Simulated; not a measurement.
**C$_{10}$H$_{26}$GaN (charge +1): geometry relaxation (part 1 of 2)**

The run: geometry relaxation of C$_{10}$H$_{26}$GaN (Ga(NH2tBu)Et3), charge +1, multiplicity 2. Method and program: UKS PBE-D4/def2-SVP.

The geometry: PBE-D4/def2-SVP start. Figures and captions count atoms from 1; the log counts them from 0 in places.

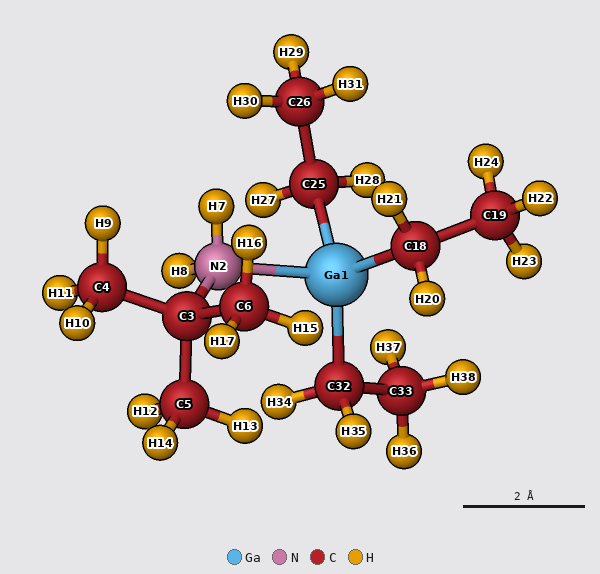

**Figure 1.** The starting structure (ball-and-stick view, seen at a tilt; atoms are numbered from 1 in the order of the input). Sticks mark near contacts.

**Input file**
```yaml
crystal:
  periodic: [false, false, false]
  atoms:
    - {symbol: Ga, position_ang: [-0.281703, 0.214728, -0.879189]}
    - {symbol: N, position_ang: [-0.267182, 0.176609, 1.317184]}
    - {symbol: C, position_ang: [0.328209, -0.872505, 2.206166]}
    - {symbol: C, position_ang: [0.136826, -0.460339, 3.676530]}
    - {symbol: C, position_ang: [-0.390623, -2.198379, 1.926822]}
    - {symbol: C, position_ang: [1.821605, -0.988204, 1.875880]}
    - {symbol: H, position_ang: [0.156624, 1.089986, 1.543060]}
    - {symbol: H, position_ang: [-1.266371, 0.286560, 1.548775]}
    - {symbol: H, position_ang: [0.638537, 0.506423, 3.890950]}
    - {symbol: H, position_ang: [0.567291, -1.219670, 4.359798]}
    - {symbol: H, position_ang: [-0.939358, -0.354726, 3.927518]}
    - {symbol: H, position_ang: [-1.479830, -2.114841, 2.123106]}
    - {symbol: H, position_ang: [-0.257871, -2.510065, 0.873666]}
    - {symbol: H, position_ang: [0.009806, -2.995627, 2.583132]}
    - {symbol: H, position_ang: [1.974762, -1.298308, 0.825065]}
    - {symbol: H, position_ang: [2.342968, -0.019866, 2.023692]}
    - {symbol: H, position_ang: [2.302001, -1.735397, 2.537416]}
    - {symbol: C, position_ang: [1.665146, 0.349643, -1.397123]}
    - {symbol: C, position_ang: [1.826816, 0.953182, -2.800864]}
    - {symbol: H, position_ang: [2.146312, -0.652879, -1.361912]}
    - {symbol: H, position_ang: [2.212612, 0.973093, -0.654945]}
    - {symbol: H, position_ang: [2.889686, 1.049755, -3.116843]}
    - {symbol: H, position_ang: [1.319870, 0.338257, -3.575472]}
    - {symbol: H, position_ang: [1.379686, 1.968319, -2.866486]}
    - {symbol: C, position_ang: [-1.272232, 1.979115, -0.980446]}
    - {symbol: C, position_ang: [-0.532149, 3.177560, -0.372114]}
    - {symbol: H, position_ang: [-2.287014, 1.878291, -0.530880]}
    - {symbol: H, position_ang: [-1.461627, 2.172147, -2.060612]}
    - {symbol: H, position_ang: [-1.069741, 4.144544, -0.497117]}
    - {symbol: H, position_ang: [-0.367759, 3.067009, 0.725911]}
    - {symbol: H, position_ang: [0.475971, 3.310251, -0.821884]}
    - {symbol: C, position_ang: [-1.346815, -1.409495, -1.423588]}
    - {symbol: C, position_ang: [-1.907151, -1.263276, -2.847088]}
    - {symbol: H, position_ang: [-2.182550, -1.569330, -0.705342]}
    - {symbol: H, position_ang: [-0.714404, -2.323298, -1.361040]}
    - {symbol: H, position_ang: [-2.506014, -2.142494, -3.174291]}
    - {symbol: H, position_ang: [-2.566499, -0.373671, -2.939453]}
    - {symbol: H, position_ang: [-1.097844, -1.133115, -3.597983]}
basis:
  gaussian: {orbitals: def2-SVP}
total_charge: 1
magnetization: {spin_polarized: true, initial_magnetization: 1}
hamiltonian: {xc: pbe, dispersion: d4}
scf: {lower_state_search: "off"}
output: {orbitals: {seedname: orbitals}}
relax: {f_tol: 0.03, max_steps: 70}
```

Launched with:
```bash
dft run in.yaml --threads 4 --pin off --events-out ev --progress --plain --max-ram 6963MiB
```

**Output**
```
Functional definition: PBE
  name "PBE"
  cite "Perdew, Burke & Ernzerhof, Phys. Rev. Lett. 77, 3865 (1996) doi:10.1103/PhysRevLett.77.3865"
  parent pbe
  parameter kappa = 0.804
  parameter beta = 0.06672455060314922
  exchange = pbe_x(kappa = kappa, mu = beta*pi^2/3)
  correlation = pbe_c(beta = beta)
these checks for a lower state are left out or cut short: stability, starts, cluster_reference, orbital_swaps, neighbouring_geometries, increment
3615 factors; their error is unknown
mean field evaluation 1: about -64567.2776 eV, gradient 9.9e1 eV
mean field evaluation 2: about -64484.6820 eV, gradient 1.6e2 eV
mean field evaluation 4: about -64611.7862 eV, gradient 2.4e1 eV
mean field evaluation 8: about -64614.6466 eV, gradient 8.1e0 eV
mean field evaluation 16: about -64615.1720 eV, gradient 8.5e-2 eV
mean field -64615.01165898 eV, -2374.5578808395 hartree, gradient 2.7e-6 eV, S^2 0.752190; 0 other end points of the search recorded, 0 dependent functions left out
the calculation of the forces begins
reference -64615.01172156 eV, -2374.5578831393 hartree; 62, 61 occupied and 254, 255 virtual orbitals, 3615 factors
relax step   1: F+E_penalty+E_count = -64616.02303843 eV  Δ(F+E_penalty+E_count) = +0.000e0 eV  max|allowed force component| = 1.649e0 eV/Å  Δτ_max = 0.0000 Å  (52 SCF iters, accepted)
these checks for a lower state are left out or cut short: stability, starts, cluster_reference, orbital_swaps, neighbouring_geometries, increment
3615 factors; their error is unknown
mean field evaluation 32: about -64615.4259 eV, gradient 2.5e-6 eV
mean field -64615.42586597 eV, -2374.5731026658 hartree, gradient 2.5e-6 eV, S^2 0.752411; 0 other end points of the search recorded, 0 dependent functions left out
[... from here on the field's lines of each further geometry are left out, up to the last ...]
relax step   2: F+E_penalty+E_count = -64616.44254380 eV  Δ(F+E_penalty+E_count) = -4.195e-1 eV  max|allowed force component| = 9.554e-1 eV/Å  Δτ_max = 0.1960 Å  (27 SCF iters, accepted)
relax step   3: F+E_penalty+E_count = -64616.53081893 eV  Δ(F+E_penalty+E_count) = -8.828e-2 eV  max|allowed force component| = 4.484e-1 eV/Å  Δτ_max = 0.0930 Å  (26 SCF iters, accepted)
relax step   4: F+E_penalty+E_count = -64616.58404599 eV  Δ(F+E_penalty+E_count) = -5.323e-2 eV  max|allowed force component| = 2.307e-1 eV/Å  Δτ_max = 0.1576 Å  (26 SCF iters, accepted)
relax step   5: F+E_penalty+E_count = -64616.59362493 eV  Δ(F+E_penalty+E_count) = -9.579e-3 eV  max|allowed force component| = 7.903e-2 eV/Å  Δτ_max = 0.0892 Å  (24 SCF iters, accepted)
relax step   6: F+E_penalty+E_count = -64616.59699339 eV  Δ(F+E_penalty+E_count) = -3.368e-3 eV  max|allowed force component| = 4.971e-2 eV/Å  Δτ_max = 0.0700 Å  (22 SCF iters, accepted)
relax step   7: F+E_penalty+E_count = -64616.59863072 eV  Δ(F+E_penalty+E_count) = -1.637e-3 eV  max|allowed force component| = 3.312e-2 eV/Å  Δτ_max = 0.0522 Å  (22 SCF iters, accepted)
relax step   8: F+E_penalty+E_count = -64616.59967202 eV  Δ(F+E_penalty+E_count) = -1.041e-3 eV  max|allowed force component| = 2.189e-2 eV/Å  Δτ_max = 0.0547 Å  (22 SCF iters, accepted)
relax step   9: F+E_penalty+E_count = -64616.60044023 eV  Δ(F+E_penalty+E_count) = -7.682e-4 eV  max|allowed force component| = 2.630e-2 eV/Å  Δτ_max = 0.0546 Å  (22 SCF iters, accepted)
relax step  10: F+E_penalty+E_count = -64616.60129391 eV  Δ(F+E_penalty+E_count) = -8.537e-4 eV  max|allowed force component| = 3.126e-2 eV/Å  Δτ_max = 0.0579 Å  (20 SCF iters, accepted)
relax step  11: F+E_penalty+E_count = -64616.60233609 eV  Δ(F+E_penalty+E_count) = -1.042e-3 eV  max|allowed force component| = 7.018e-2 eV/Å  Δτ_max = 0.0822 Å  (20 SCF iters, accepted)
relax step  12: F+E_penalty+E_count = -64616.60353449 eV  Δ(F+E_penalty+E_count) = -1.198e-3 eV  max|allowed force component| = 7.762e-2 eV/Å  Δτ_max = 0.0441 Å  (22 SCF iters, accepted)
relax step  13: F+E_penalty+E_count = -64616.60507986 eV  Δ(F+E_penalty+E_count) = -1.545e-3 eV  max|allowed force component| = 1.209e-1 eV/Å  Δτ_max = 0.1575 Å  (25 SCF iters, accepted)
relax step  14: F+E_penalty+E_count = -64616.60734641 eV  Δ(F+E_penalty+E_count) = -2.267e-3 eV  max|allowed force component| = 8.879e-2 eV/Å  Δτ_max = 0.0181 Å  (22 SCF iters, accepted)
relax step  15: F+E_penalty+E_count = -64616.61121978 eV  Δ(F+E_penalty+E_count) = -3.873e-3 eV  max|allowed force component| = 5.884e-2 eV/Å  Δτ_max = 0.0741 Å  (20 SCF iters, accepted)
relax step  16: F+E_penalty+E_count = -64616.61448834 eV  Δ(F+E_penalty+E_count) = -3.269e-3 eV  max|allowed force component| = 1.007e-1 eV/Å  Δτ_max = 0.1730 Å  (24 SCF iters, accepted)
relax step  17: F+E_penalty+E_count = -64616.61694245 eV  Δ(F+E_penalty+E_count) = -2.454e-3 eV  max|allowed force component| = 7.311e-2 eV/Å  Δτ_max = 0.0264 Å  (21 SCF iters, accepted)
relax step  18: F+E_penalty+E_count = -64616.62013254 eV  Δ(F+E_penalty+E_count) = -3.190e-3 eV  max|allowed force component| = 4.293e-2 eV/Å  Δτ_max = 0.0944 Å  (21 SCF iters, accepted)
relax step  19: F+E_penalty+E_count = -64616.62174872 eV  Δ(F+E_penalty+E_count) = -1.616e-3 eV  max|allowed force component| = 6.453e-2 eV/Å  Δτ_max = 0.1140 Å  (21 SCF iters, accepted)
relax step  20: F+E_penalty+E_count = -64616.62283244 eV  Δ(F+E_penalty+E_count) = -1.084e-3 eV  max|allowed force component| = 5.125e-2 eV/Å  Δτ_max = 0.0337 Å  (20 SCF iters, accepted)
the calculation of the forces begins
reference -64615.60949116 eV, -2374.5798507668 hartree; 62, 61 occupied and 254, 255 virtual orbitals, 3615 factors
relax step  21: F+E_penalty+E_count = -64616.62348706 eV  Δ(F+E_penalty+E_count) = -6.546e-4 eV  max|allowed force component| = 2.007e-2 eV/Å  Δτ_max = 0.0520 Å  (21 SCF iters, accepted)
these checks for a lower state are left out or cut short: stability, starts, cluster_reference, orbital_swaps, neighbouring_geometries, increment
3615 factors; their error is unknown
mean field -64615.60936194 eV, -2374.5798460181 hartree, gradient 2.5e-6 eV, S^2 0.752603; 0 other end points of the search recorded, 0 dependent functions left out
the calculation of the forces begins
reference -64615.60942440 eV, -2374.5798483137 hartree; 62, 61 occupied and 254, 255 virtual orbitals, 3615 factors
relax step  22: F+E_penalty+E_count = -64616.62376503 eV  Δ(F+E_penalty+E_count) = -2.780e-4 eV  max|allowed force component| = 1.227e-2 eV/Å  Δτ_max = 0.0393 Å  (20 SCF iters, accepted)
```

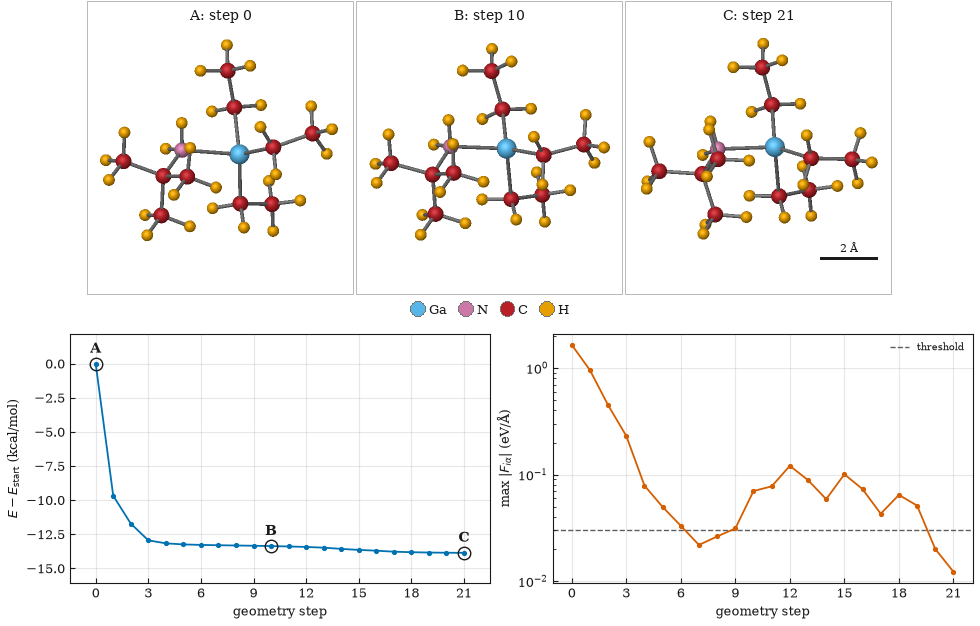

**Figure 2.** Frames of the relaxation (ball-and-stick view, seen at a tilt) above the curves, on which the letters mark them (the first geometry is step 0 here and step 1 in the log).

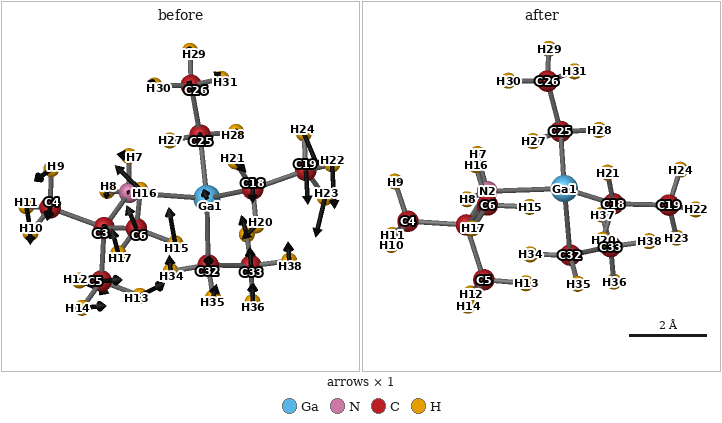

**Figure 3.** Before (left) and after (right) the relaxation, at one scale (ball-and-stick view, seen at a tilt). The black arrows give the displacements, at true length. After 21 geometry steps the energy has fallen by 13.9 kcal/mol. Largest force component: 1.6 eV/Å at the start, 0.012 eV/Å at the end. H22 moves most after the best rigid fit: 1.18 Å. By element the largest moves are H 1.18 Å, C 0.91 Å, Ga 0.33 Å, N 0.09 Å. Among the contacts that change: Ga1–C32 2.017 → 2.258 Å, Ga1–N2 2.197 → 2.118 Å, C32–C33 1.537 → 1.489 Å, Ga1–C18 2.019 → 1.989 Å. Among the angles that change: C18–Ga1–C25 113.6° → 132.1°, C25–Ga1–C32 115.4° → 99.2°, Ga1–C32–H35 110.2° → 95.3°. (Atoms are counted from 1 in the order of the input.)

```
Total energy: -64616.62382749 eV, -2374.6171269396 hartree
Atom 0 at    -0.130962     0.450826    -0.706693 Å, force    -0.000597    -0.000616     0.002866 eV/Å
Atom 1 at    -0.305462     0.208970     1.390685 Å, force     0.006994    -0.012274     0.006339 eV/Å
Atom 2 at     0.452941    -0.815484     2.220936 Å, force    -0.007675     0.010751    -0.007143 eV/Å
Atom 3 at    -0.124522    -0.793730     3.644014 Å, force     0.001383    -0.002880     0.002730 eV/Å
Atom 4 at     0.250470    -2.189862     1.573865 Å, force    -0.000437    -0.003852     0.001021 eV/Å
Atom 5 at     1.931121    -0.411507     2.231307 Å, force     0.006448     0.000453     0.002623 eV/Å
Atom 6 at    -0.121089     1.144121     1.792715 Å, force    -0.000427     0.003994    -0.000603 eV/Å
Atom 7 at    -1.316513     0.068230     1.556773 Å, force    -0.002425    -0.002101    -0.001681 eV/Å
Atom 8 at    -0.014360     0.205667     4.113041 Å, force    -0.000965     0.001300    -0.000114 eV/Å
Atom 9 at     0.407727    -1.521449     4.286965 Å, force    -0.001429     0.001237    -0.001392 eV/Å
Atom 10 at    -1.199774    -1.069613     3.651591 Å, force     0.000930     0.000601     0.001683 eV/Å
Atom 11 at    -0.824478    -2.458317     1.510724 Å, force    -0.000282     0.000057     0.001002 eV/Å
Atom 12 at     0.689566    -2.230204     0.557102 Å, force     0.000658    -0.001082    -0.000414 eV/Å
Atom 13 at     0.748250    -2.970490     2.180240 Å, force    -0.001115     0.000556    -0.002219 eV/Å
Atom 14 at     2.368131    -0.409620     1.214584 Å, force    -0.001798    -0.001490     0.000548 eV/Å
Atom 15 at     2.073431     0.593721     2.679626 Å, force    -0.000168    -0.000157    -0.001765 eV/Å
Atom 16 at     2.511138    -1.128220     2.843684 Å, force    -0.001514     0.001693    -0.001451 eV/Å
Atom 17 at     1.663311    -0.040242    -1.411919 Å, force     0.001843    -0.000279    -0.002623 eV/Å
Atom 18 at     1.751381     0.051540    -2.938078 Å, force    -0.001232    -0.000874     0.000434 eV/Å
```

The PBE-D4/def2-SVP relaxation behind this (38 atoms in its input) took 4.6 min (wall time) on 4 threads of Arm Neoverse V1. The host was shared, so the time is rough. The program was a development build.
